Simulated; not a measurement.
# Run report: C2H2Br (charge −1), single-point calculation

The run: single-point calculation of C2H2Br, charge −1, SMILES C=[C-]Br. Method and program: RHF-CCSD(T), frozen core/def2-TZVPPD.

The geometry is a minimum found at another level. The geometry comes from this level: PBE0-D4/def2-TZVPD.

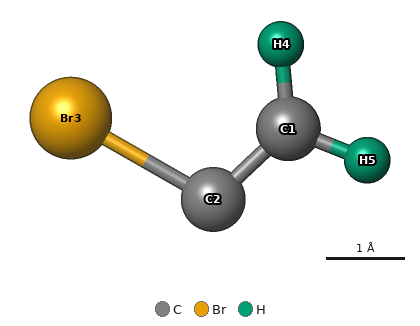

Figure 1. The structure (ball-and-stick view, seen on its broad side; atoms are numbered from 1 in the order of the input).

### Input file
```yaml
crystal:
  periodic: [false, false, false]
  atoms:
    - {symbol: C, position_ang: [0.524061, -0.175956, -0.147724]}
    - {symbol: C, position_ang: [-0.678772, -0.700440, 0.114246]}
    - {symbol: Br, position_ang: [-1.969342, 0.904257, 0.575808]}
    - {symbol: H, position_ang: [0.823332, 0.873140, -0.136367]}
    - {symbol: H, position_ang: [1.300721, -0.901012, -0.405964]}
basis:
  gaussian: {orbitals: "def2-TZVPPD.json"}
total_charge: -1
correlation: {method: ccsd_t}
```

Hardware: 2 threads of Arm Neoverse V1, 23 GiB of memory available, shared host.

Launched with:
```bash
dft run in.yaml --threads 2 --pin off --events-out ev --progress --plain --max-ram 4352MiB
```

### The program's output
```
Functional definition: HF
  name "HF"
  cite "Fock, Z. Phys. 61, 126 (1930) doi:10.1007/BF01340294"
  parent pbe
  exchange = exact_x
  correlation = 0
996 factors; integrals over basis functions are off by at most 8.5e-4 eV
mean field evaluation 1: about -72089.2513 eV, gradient 1.9e1 eV
mean field evaluation 2: about -72089.3544 eV, gradient 1.9e1 eV
mean field evaluation 4: about -72090.5644 eV, gradient 3.1e0 eV
mean field evaluation 8: about -72090.6052 eV, gradient 2.3e-1 eV
mean field evaluation 16: about -72089.2509 eV, gradient 1.9e1 eV
mean field -72090.60560693 eV, -2649.2808912873 hartree, gradient 3.3e-6 eV, S^2 0.000000; 0 other end points of the search recorded, 0 dependent functions left out
11 core orbitals not correlated: weight in the atoms' cores, before any rotation towards them, 1.000 or more for the frozen orbitals, at most 0.000 for the correlated occupied ones
reference -72090.60560693 eV, -2649.2808912873 hartree; 14, 14 occupied and 140, 140 virtual orbitals, 996 factors
second order -16.52904534 eV of doubles, -0.00000000 eV of singles
cycle   1  -16.52266102 eV  change    6.4e-3 eV  update   9.7e-2
cycle   2  -16.95686117 eV  change   -4.3e-1 eV  update   3.1e-2
cycle   3  -17.05537428 eV  change   -9.9e-2 eV  update   1.7e-2
cycle   4  -17.04210308 eV  change    1.3e-2 eV  update   5.2e-3
cycle   5  -17.04170779 eV  change    4.0e-4 eV  update   2.6e-3
cycle   6  -17.04264157 eV  change   -9.3e-4 eV  update   9.8e-4
cycle   7  -17.04232442 eV  change    3.2e-4 eV  update   4.4e-4
cycle   8  -17.04221101 eV  change    1.1e-4 eV  update   1.6e-4
cycle   9  -17.04229035 eV  change   -7.9e-5 eV  update   6.7e-5
cycle  10  -17.04227050 eV  change    2.0e-5 eV  update   2.8e-5
```

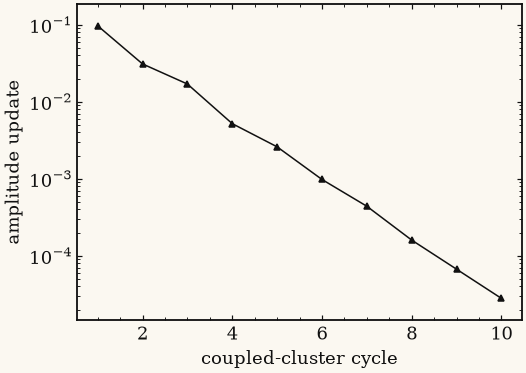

Figure 2. Convergence of the coupled-cluster equations: amplitude update against the coupled-cluster cycle. The residual falls at every step.

```
perturbative correction -0.79781456 eV, -0.0293191444 hartree
Total energy: -72108.44569199 eV, -2649.9365023208 hartree
```

### Key numbers

| quantity | value |
| --- | --- |
| outcome | converged |
| total energy | −72108.4457 eV |
| mean-field energy | −72090.6056 eV |
| CCSD correlation | −17.0423 eV |
| (T) correction | −0.7978 eV |
| T1 diagnostic | 0.013 |
| SCF solution under orbital rotations | stable |
| wall time | 51 s (CPU time 1.7 min) |
| peak memory | 1.4 GiB |
